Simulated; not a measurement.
# AlSiH2+ (quintet): correlated methods under varied settings

Aim: run AlSiH2+ (quintet) at one geometry under a spread of methods and options, and see what each costs and gives.

Method: the settings change from run to run; program: unnamed code, Gaussian basis.

17 further runs of the same task are left out: 4 that didn't finish, 13 set aside as unsound or not needed. Runs told in other sessions of the task aren't counted.

## Step 1: What is computed

The geometry is a PBE0/def2-TZVP stationary point (not a proven minimum) of the parent state, kept for this charge and spin.

4 atoms, charge 1, spin multiplicity 5.

Atoms are counted from 1 here; the program's logs count them from 0.

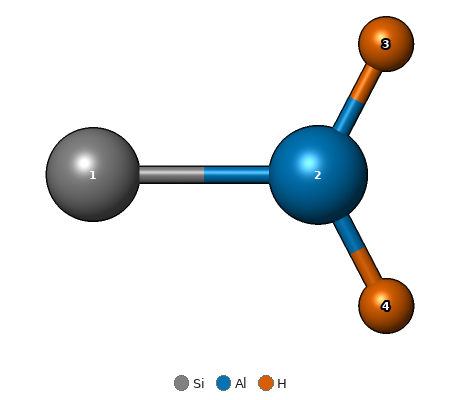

The geometry (silicon grey, aluminium blue, hydrogen orange); atoms are numbered from 1 in the order of the file.

## Step 2: MP2 on ROHF/6-31G

Input file in.yaml:

```yaml
crystal:
  periodic: [false, false, false]
  atoms:
    - {symbol: Si, position_ang: [0.000000, 0.000000, 1.249328]}
    - {symbol: Al, position_ang: [0.000000, 0.000000, -1.159384]}
    - {symbol: H, position_ang: [0.000000, 1.405470, -1.888034]}
    - {symbol: H, position_ang: [0.000000, -1.405470, -1.888034]}
basis:
  gaussian: {orbitals: 6-31G}
total_charge: 1
magnetization: {spin_polarized: false, initial_magnetization: 4}
correlation: {method: mp2, electrons: outside_noble_gas}
scf: {lower_state_search: off}
output: {forces: true}
```

On the command line:

```
> dft run in.yaml --threads 1 --pin off --events-out ev --progress --plain --max-ram 2393MiB
```

The program printed:

```text
Functional definition: HF
  name "HF"
  cite "Fock, Z. Phys. 61, 126 (1930) doi:10.1007/BF01340294"
  parent pbe
  exchange = exact_x
  correlation = 0
these checks for a lower state are left out or cut short: starts, cluster_reference, orbital_swaps, neighbouring_geometries, increment
342 factors; integrals over basis functions are off by at most 1.5e-4 eV
mean field evaluation 1: about -14460.6022 eV, gradient 8.9e0 eV
mean field evaluation 2: about -14460.6101 eV, gradient 8.9e0 eV
mean field evaluation 4: about -14461.4970 eV, gradient 1.6e0 eV
mean field evaluation 8: about -14461.5940 eV, gradient 1.7e-1 eV
mean field evaluation 16: about -14461.5957 eV, gradient 5.4e-4 eV
mean field -14461.84336387 eV, -531.4629410327 hartree, gradient 2.9e-6 eV, S^2 6.000000; 1 other end points of the search recorded, 0 dependent functions left out
10 core orbitals not correlated: weight in the atoms' cores, before any rotation towards them, 1.000 or more for the frozen orbitals, at most 0.000 for the correlated occupied ones
reference -14461.84336387 eV, -531.4629410327 hartree; 6, 2 occupied and 14, 18 virtual orbitals, 342 factors
second order -1.28796916 eV of doubles, -0.04335581 eV of singles
the calculation of the forces begins
mean field evaluation 32: about -14461.8337 eV, gradient 6.4e-2 eV
WARN: the results are in doubt because the forces break the atoms' symmetry
Total energy: -14463.17468884 eV, -531.5118663231 hartree
Atom 0 at     0.000000     0.000000     1.249328 Å, force    -0.000000    -0.352928    -0.073905 eV/Å
Atom 1 at     0.000000     0.000000    -1.159384 Å, force     0.000000     2.922843     3.162554 eV/Å
Atom 2 at     0.000000     1.405470    -1.888034 Å, force     0.000000    -0.045342    -1.180579 eV/Å
Atom 3 at     0.000000    -1.405470    -1.888034 Å, force    -0.000000    -2.524573    -1.908070 eV/Å
Dipole moment:    -0.000000    -0.324758    -0.817976 e Å
In doubt: the forces break the atoms' symmetry
Checks for a lower state left out: starts, cluster_reference, orbital_swaps, neighbouring_geometries, increment
```

Run time: 0.75 s. Hardware: 1 thread of Arm Neoverse V1, shared host.

The program marks this result as in doubt; its last lines say why.

## Step 3: MRCISD+Q(6,5)/6-31G

Edit in.yaml of step 2 so:

```diff
@@ -8,7 +8,5 @@
 basis:
-  gaussian: {orbitals: 6-31G}
+  gaussian: {orbitals: 6-31G, point_charges: [{charge: -1.00, position_ang: [2.589, -0.818, 0.747]}]}
 total_charge: 1
 magnetization: {spin_polarized: false, initial_magnetization: 4}
-correlation: {method: mp2, electrons: outside_noble_gas}
-scf: {lower_state_search: off}
-output: {forces: true}
+correlation: {method: fic_mrcisd_q, electrons: valence, active_space: {window: {electrons: 6, orbitals: 5}}}
```

The command is unchanged.

The program printed:

```text
Functional definition: HF
  name "HF"
  cite "Fock, Z. Phys. 61, 126 (1930) doi:10.1007/BF01340294"
  parent pbe
  exchange = exact_x
  correlation = 0
342 factors; integrals over basis functions are off by at most 1.5e-4 eV
mean field evaluation 1: about -14465.4343 eV, gradient 7.8e0 eV
mean field evaluation 2: about -14465.4432 eV, gradient 7.8e0 eV
mean field evaluation 4: about -14466.1916 eV, gradient 1.3e0 eV
mean field evaluation 8: about -14466.2323 eV, gradient 6.8e-1 eV
mean field evaluation 16: about -14466.4826 eV, gradient 1.6e-6 eV
mean field evaluation 32: about -14466.7878 eV, gradient 2.7e-1 eV
mean field -14466.78799102 eV, -531.6446527289 hartree, gradient 3.9e-6 eV, S^2 6.000000; 6 other end points of the search recorded, 0 dependent functions left out
reference -14466.78799102 eV, -531.6446527289 hartree; 16, 12 occupied and 14, 18 virtual orbitals, 342 factors
state -14466.78799102 eV, -531.6446527289 hartree
contracted CI cycle   1: correlation 0.00000000 eV, 0.0000000000 hartree, residual 7.33e0 eV
contracted CI cycle   2: correlation -1.40571573 eV, -0.0516591003 hartree, residual 1.54e0 eV
contracted CI cycle   3: correlation -1.50859174 eV, -0.0554397240 hartree, residual 7.15e-1 eV
contracted CI cycle   4: correlation -1.53284524 eV, -0.0563310236 hartree, residual 3.55e-1 eV
contracted CI cycle   5: correlation -1.53953341 eV, -0.0565768094 hartree, residual 1.59e-1 eV
contracted CI cycle   6: correlation -1.54044944 eV, -0.0566104726 hartree, residual 5.70e-2 eV
contracted CI cycle   7: correlation -1.54057098 eV, -0.0566149394 hartree, residual 2.37e-2 eV
contracted CI cycle   8: correlation -1.54059251 eV, -0.0566157303 hartree, residual 9.30e-3 eV
contracted CI cycle   9: correlation -1.54059516 eV, -0.0566158277 hartree, residual 3.22e-3 eV
contracted CI cycle  10: correlation -1.54059547 eV, -0.0566158393 hartree, residual 9.57e-4 eV
contracted CI cycle  11: correlation -1.54059550 eV, -0.0566158403 hartree, residual 2.98e-4 eV
state -14466.78799102 eV, -531.6446527289 hartree; corrected -14468.44795070 eV, -531.7056551219 hartree
state -14466.48264629 eV, -531.6334315170 hartree
contracted CI cycle   1: correlation 0.00000000 eV, 0.0000000000 hartree, residual 7.58e0 eV
contracted CI cycle   2: correlation -1.85801184 eV, -0.0682806757 hartree, residual 1.84e0 eV
contracted CI cycle   3: correlation -1.99824288 eV, -0.0734340715 hartree, residual 8.86e-1 eV
contracted CI cycle   4: correlation -2.03030977 eV, -0.0746125078 hartree, residual 4.32e-1 eV
contracted CI cycle   5: correlation -2.04198935 eV, -0.0750417244 hartree, residual 2.69e-1 eV
contracted CI cycle   6: correlation -2.04466176 eV, -0.0751399338 hartree, residual 1.28e-1 eV
contracted CI cycle   7: correlation -2.04513930 eV, -0.0751574829 hartree, residual 4.67e-2 eV
contracted CI cycle   8: correlation -2.04521499 eV, -0.0751602647 hartree, residual 1.91e-2 eV
contracted CI cycle   9: correlation -2.04522633 eV, -0.0751606813 hartree, residual 7.12e-3 eV
contracted CI cycle  10: correlation -2.04522804 eV, -0.0751607442 hartree, residual 2.39e-3 eV
contracted CI cycle  11: correlation -2.04522824 eV, -0.0751607516 hartree, residual 8.99e-4 eV
contracted CI cycle  12: correlation -2.04522827 eV, -0.0751607526 hartree, residual 3.48e-4 eV
state -14466.48264629 eV, -531.6334315170 hartree; corrected -14468.76974774 eV, -531.7174809449 hartree
state -14466.48264629 eV, -531.6334315170 hartree; corrected -14468.76974774 eV, -531.7174809449 hartree
WARN: 1 active orbitals are nearly empty or full. The corrections depend on them more than the energy does, and are more stable in an active space without them
WARN: the results are in doubt because another end's mean lies 0.305 eV lower, and its corrected mean 0.322 eV higher
Total energy: -14468.76974774 eV, -531.7174809449 hartree
In doubt: another end's mean lies 0.305 eV lower, and its corrected mean 0.322 eV higher
```

It took 1.5 s on 1 thread of Arm Neoverse V1, shared host.

From the report: 5 determinants; active occupations 2.00, 1.00, 1.00, 1.00, 1.00. The program marks this result as in doubt; its last lines say why.

## Step 4: CASCI(6,5)/6-31G

Input file in.yaml:

```yaml
crystal:
  periodic: [false, false, false]
  atoms:
    - {symbol: Si, position_ang: [0.000000, 0.000000, 1.249328]}
    - {symbol: Al, position_ang: [0.000000, 0.000000, -1.159384]}
    - {symbol: H, position_ang: [0.000000, 1.405470, -1.888034]}
    - {symbol: H, position_ang: [0.000000, -1.405470, -1.888034]}
basis:
  gaussian: {orbitals: 6-31G}
total_charge: 1
magnetization: {spin_polarized: false, initial_magnetization: 4}
correlation: {active_space: {window: {electrons: 6, orbitals: 5}, fixed_orbitals: true}}
```

The command is unchanged.

The program printed:

```text
Functional definition: HF
  name "HF"
  cite "Fock, Z. Phys. 61, 126 (1930) doi:10.1007/BF01340294"
  parent pbe
  exchange = exact_x
  correlation = 0
342 factors; integrals over basis functions are off by at most 1.5e-4 eV
mean field evaluation 1: about -14460.6022 eV, gradient 8.9e0 eV
mean field evaluation 2: about -14460.6101 eV, gradient 8.9e0 eV
mean field evaluation 4: about -14461.4970 eV, gradient 1.6e0 eV
mean field evaluation 8: about -14461.5940 eV, gradient 1.7e-1 eV
mean field evaluation 16: about -14461.5957 eV, gradient 5.4e-4 eV
mean field evaluation 32: about -14460.6022 eV, gradient 8.9e0 eV
mean field evaluation 64: about -14461.3905 eV, gradient 3.1e0 eV
mean field -14461.84336387 eV, -531.4629410327 hartree, gradient 2.9e-6 eV, S^2 6.000000; 10 other end points of the search recorded, 0 dependent functions left out
reference -14461.84336387 eV, -531.4629410327 hartree; 16, 12 occupied and 14, 18 virtual orbitals, 342 factors
state -14461.84336387 eV, -531.4629410327 hartree
Total energy: -14461.84336387 eV, -531.4629410327 hartree
```

Run time: 0.72 s. Hardware: 1 thread of Arm Neoverse V1, shared host.

From the report: 4 determinants; active occupations 2.00, 1.00, 1.00, 1.00, 1.00. With so small a space the active step adds no correlation: the energy is the mean field's.

## Step 5: CCSD(T) on ROHF/6-31G

Edit in.yaml of step 4 so:

```diff
@@ -11,2 +11,4 @@
 magnetization: {spin_polarized: false, initial_magnetization: 4}
-correlation: {active_space: {window: {electrons: 6, orbitals: 5}, fixed_orbitals: true}}
+hamiltonian: {pseudopotentials: {relativity: none}}
+correlation: {method: ccsd_t, electrons: outside_noble_gas}
+scf: {lower_state_search: light}
```

Same command.

The program printed:

```text
Functional definition: HF
  name "HF"
  cite "Fock, Z. Phys. 61, 126 (1930) doi:10.1007/BF01340294"
  parent pbe
  exchange = exact_x
  correlation = 0
342 factors; integrals over basis functions are off by at most 1.5e-4 eV
mean field evaluation 1: about -14460.6022 eV, gradient 8.9e0 eV
mean field evaluation 2: about -14460.6101 eV, gradient 8.9e0 eV
mean field evaluation 4: about -14461.4970 eV, gradient 1.6e0 eV
mean field evaluation 8: about -14461.5940 eV, gradient 1.7e-1 eV
mean field evaluation 16: about -14461.5957 eV, gradient 5.4e-4 eV
mean field evaluation 32: about -14461.2846 eV, gradient 4.0e0 eV
mean field evaluation 64: about -14461.6456 eV, gradient 1.5e-6 eV
mean field evaluation 96: about -14461.8373 eV, gradient 9.0e-1 eV
mean field evaluation 128: about -14459.8346 eV, gradient 1.7e-1 eV
mean field evaluation 160: about -14459.8352 eV, gradient 2.1e-2 eV
mean field evaluation 192: about -14454.5778 eV, gradient 1.0e-1 eV
mean field evaluation 224: about -14458.7365 eV, gradient 8.9e-4 eV
mean field evaluation 256: about -14461.6456 eV, gradient 2.1e-4 eV
mean field evaluation 288: about -14461.4398 eV, gradient 2.5e0 eV
mean field evaluation 320: about -14457.8110 eV, gradient 5.1e-2 eV
mean field evaluation 352: about -14454.5876 eV, gradient 1.2e-1 eV
mean field evaluation 384: about -14461.8433 eV, gradient 5.9e-2 eV
mean field evaluation 416: about -14458.7365 eV, gradient 6.1e-4 eV
mean field evaluation 448: about -14457.6946 eV, gradient 1.3e-2 eV
mean field evaluation 480: about -14461.4787 eV, gradient 2.8e-3 eV
mean field -14461.84336387 eV, -531.4629410327 hartree, gradient 2.9e-6 eV, S^2 6.000000; 15 other end points of the search recorded, 0 dependent functions left out
mean field evaluation 512: about -14461.3738 eV, gradient 4.9e0 eV
determinant -14461.84336387 eV, -531.4629410327 hartree, with singles and doubles -14463.93357359 eV, -531.5397548231 hartree
determinant -14461.64564978 eV, -531.4556751739 hartree, with singles and doubles -14463.38679250 eV, -531.5196609889 hartree
determinant -14461.59574197 eV, -531.4538410956 hartree, with singles and doubles -14464.03971463 eV, -531.5436554343 hartree
determinant -14461.47867747 eV, -531.4495390547 hartree, with singles and doubles -14463.53337059 eV, -531.5250476343 hartree
determinant -14459.83524081 eV, -531.3891438713 hartree, with singles and doubles -14461.90158925 eV, -531.4650807758 hartree
determinant -14459.71643000 eV, -531.3847776546 hartree, with singles and doubles -14461.92977325 eV, -531.4661165188 hartree
determinant -14458.73651482 eV, -531.3487664361 hartree, with singles and doubles -14461.21247708 eV, -531.4397563709 hartree
determinant -14458.58754044 eV, -531.3432917284 hartree, with singles and doubles -14461.27772751 eV, -531.4421542799 hartree
determinant -14461.84336387 eV, -531.4629410327 hartree, with singles and doubles -14464.01310250 eV, -531.5426774568 hartree
determinant -14461.59574197 eV, -531.4538410956 hartree, with singles and doubles -14464.03879091 eV, -531.5436214883 hartree
determinant -14461.47867747 eV, -531.4495390547 hartree, with singles and doubles -14463.38960228 eV, -531.5197642463 hartree
mean field evaluation 544: about -14461.5952 eV, gradient 1.6e-1 eV
10 core orbitals not correlated: weight in the atoms' cores, before any rotation towards them, 1.000 or more for the frozen orbitals, at most 0.000 for the correlated occupied ones
reference -14461.59574197 eV, -531.4538410956 hartree; 6, 2 occupied and 14, 18 virtual orbitals, 342 factors
second order -1.51830478 eV of doubles, -0.20738802 eV of singles
cycle   1  -2.44304722 eV  change    1.7e-6 eV  update   1.3e-6
perturbative correction -0.05340342 eV, -0.0019625394 hartree
Total energy: -14464.09219260 eV, -531.5455839644 hartree
```

Wall time 2.4 s (1 thread of Arm Neoverse V1, shared host).

From the report: correlation -2.4965 eV; T1 0.041; largest double amplitude 0.10.

## Step 6: CCSDT on ROHF/6-31G

Edit in.yaml of step 5 so:

```diff
@@ -11,4 +11,4 @@
 magnetization: {spin_polarized: false, initial_magnetization: 4}
-hamiltonian: {pseudopotentials: {relativity: none}}
-correlation: {method: ccsd_t, electrons: outside_noble_gas}
-scf: {lower_state_search: light}
+correlation: {method: ccsdt, electrons: valence}
+scf: {omitted_lower_state_checks: [cluster_reference]}
+output: {forces: true}
```

Launched as before.

The program printed:

```text
Functional definition: HF
  name "HF"
  cite "Fock, Z. Phys. 61, 126 (1930) doi:10.1007/BF01340294"
  parent pbe
  exchange = exact_x
  correlation = 0
these checks for a lower state are left out or cut short: cluster_reference
617 factors; integrals over basis functions are off by at most 1.6e-7 eV
mean field evaluation 1: about -14460.6016 eV, gradient 8.9e0 eV
mean field evaluation 2: about -14460.6101 eV, gradient 8.9e0 eV
mean field evaluation 4: about -14461.4972 eV, gradient 1.6e0 eV
mean field evaluation 8: about -14461.5942 eV, gradient 1.7e-1 eV
mean field evaluation 16: about -14461.5959 eV, gradient 5.1e-4 eV
mean field evaluation 32: about -14460.6016 eV, gradient 8.9e0 eV
mean field evaluation 64: about -14461.3907 eV, gradient 3.1e0 eV
mean field -14461.84349729 eV, -531.4629459357 hartree, gradient 3.3e-6 eV, S^2 6.000000; 10 other end points of the search recorded, 0 dependent functions left out
10 core orbitals not correlated: weight in the atoms' cores, before any rotation towards them, 1.000 or more for the frozen orbitals, at most 0.000 for the correlated occupied ones
reference -14461.84349729 eV, -531.4629459357 hartree; 6, 2 occupied and 14, 18 virtual orbitals, 617 factors
second order -1.28798761 eV of doubles, -0.04335579 eV of singles
cycle   1  -1.69272249 eV  change   -3.6e-1 eV  update   8.5e-2
cycle   2  -1.99551875 eV  change   -3.0e-1 eV  update   5.4e-2
cycle   3  -2.10008858 eV  change   -1.0e-1 eV  update   3.5e-2
cycle   4  -2.15377922 eV  change   -5.4e-2 eV  update   2.5e-2
cycle   5  -2.18219443 eV  change   -2.8e-2 eV  update   1.9e-2
cycle   6  -2.20079304 eV  change   -1.9e-2 eV  update   1.6e-2
cycle   7  -2.24061351 eV  change   -4.0e-2 eV  update   1.4e-2
cycle   8  -2.26599256 eV  change   -2.5e-2 eV  update   1.0e-2
cycle   9  -2.26923496 eV  change   -3.2e-3 eV  update   6.5e-3
cycle  10  -2.27145739 eV  change   -2.2e-3 eV  update   3.5e-3
cycle  11  -2.27388974 eV  change   -2.4e-3 eV  update   1.9e-3
cycle  12  -2.27193507 eV  change    2.0e-3 eV  update   7.9e-4
cycle  13  -2.27241321 eV  change   -4.8e-4 eV  update   4.5e-4
cycle  14  -2.27175972 eV  change    6.5e-4 eV  update   2.3e-4
cycle  15  -2.27181295 eV  change   -5.3e-5 eV  update   1.1e-4
cycle  16  -2.27187754 eV  change   -6.5e-5 eV  update   5.5e-5
cycle  17  -2.27186321 eV  change    1.4e-5 eV  update   2.8e-5
cycle  18  -2.27184191 eV  change    2.1e-5 eV  update   1.5e-5
cycle  19  -2.27182657 eV  change    1.5e-5 eV  update   7.0e-6
cycle  20  -2.27181940 eV  change    7.2e-6 eV  update   3.7e-6
cycle  21  -2.27181591 eV  change    3.5e-6 eV  update   2.0e-6
cycle  22  -2.27181458 eV  change    1.3e-6 eV  update   8.0e-7
cycle  23  -2.27181435 eV  change    2.2e-7 eV  update   3.7e-7
the calculation of the forces begins
WARN: the results are in doubt because the forces break the atoms' symmetry
Total energy: -14464.11531164 eV, -531.5464335732 hartree
Atom 0 at     0.000000     0.000000     1.249328 Å, force    -0.000000    -0.008474     0.238524 eV/Å
Atom 1 at     0.000000     0.000000    -1.159384 Å, force     0.000000     0.027080     3.189859 eV/Å
Atom 2 at     0.000000     1.405470    -1.888034 Å, force     0.000000     1.354897    -1.716630 eV/Å
Atom 3 at     0.000000    -1.405470    -1.888034 Å, force    -0.000000    -1.373503    -1.711753 eV/Å
Dipole moment:    -0.000000    -0.002022    -0.763283 e Å
In doubt: the forces break the atoms' symmetry
Checks for a lower state left out: cluster_reference
```

Wall time 8 s (1 thread of Arm Neoverse V1, shared host).

From the report: correlation -2.2718 eV; T1 0.142; largest double amplitude 0.11. The program marks this result as in doubt; its last lines say why.

## Step 7: CCSD on ROHF/6-31G

Edit in.yaml of step 6 so:

```diff
@@ -11,4 +11,3 @@
 magnetization: {spin_polarized: false, initial_magnetization: 4}
-correlation: {method: ccsdt, electrons: valence}
+correlation: {method: ccsd, electrons: all}
 scf: {omitted_lower_state_checks: [cluster_reference]}
-output: {forces: true}
```

Same command.

The program printed:

```text
Functional definition: HF
  name "HF"
  cite "Fock, Z. Phys. 61, 126 (1930) doi:10.1007/BF01340294"
  parent pbe
  exchange = exact_x
  correlation = 0
these checks for a lower state are left out or cut short: cluster_reference
342 factors; integrals over basis functions are off by at most 1.5e-4 eV
mean field evaluation 1: about -14460.6022 eV, gradient 8.9e0 eV
mean field evaluation 2: about -14460.6101 eV, gradient 8.9e0 eV
mean field evaluation 4: about -14461.4970 eV, gradient 1.6e0 eV
mean field evaluation 8: about -14461.5940 eV, gradient 1.7e-1 eV
mean field evaluation 16: about -14461.5957 eV, gradient 5.4e-4 eV
mean field evaluation 32: about -14460.6022 eV, gradient 8.9e0 eV
mean field evaluation 64: about -14461.3905 eV, gradient 3.1e0 eV
mean field -14461.84336387 eV, -531.4629410327 hartree, gradient 2.9e-6 eV, S^2 6.000000; 10 other end points of the search recorded, 0 dependent functions left out
reference -14461.84336387 eV, -531.4629410327 hartree; 16, 12 occupied and 14, 18 virtual orbitals, 342 factors
second order -1.47701655 eV of doubles, -0.04353918 eV of singles
cycle   1  -1.87037952 eV  change   -3.5e-1 eV  update   8.2e-2
cycle   2  -2.14179675 eV  change   -2.7e-1 eV  update   5.2e-2
cycle   3  -2.21372123 eV  change   -7.2e-2 eV  update   3.1e-2
cycle   4  -2.24125525 eV  change   -2.8e-2 eV  update   2.1e-2
cycle   5  -2.26995648 eV  change   -2.9e-2 eV  update   1.7e-2
cycle   6  -2.30052051 eV  change   -3.1e-2 eV  update   1.4e-2
cycle   7  -2.34517671 eV  change   -4.5e-2 eV  update   9.3e-3
cycle   8  -2.34479807 eV  change    3.8e-4 eV  update   4.6e-3
cycle   9  -2.34788720 eV  change   -3.1e-3 eV  update   2.5e-3
cycle  10  -2.35023253 eV  change   -2.3e-3 eV  update   1.1e-3
cycle  11  -2.34959227 eV  change    6.4e-4 eV  update   4.7e-4
cycle  12  -2.34949616 eV  change    9.6e-5 eV  update   2.0e-4
cycle  13  -2.34927586 eV  change    2.2e-4 eV  update   9.2e-5
cycle  14  -2.34929927 eV  change   -2.3e-5 eV  update   3.7e-5
cycle  15  -2.34928708 eV  change    1.2e-5 eV  update   1.5e-5
Total energy: -14464.19265095 eV, -531.5492757404 hartree
Checks for a lower state left out: cluster_reference
```

Run time: 1.4 s. Hardware: 1 thread of Arm Neoverse V1, shared host.

From the report: correlation -2.3493 eV; T1 0.067; largest double amplitude 0.10.

[end of part 1 of 2]
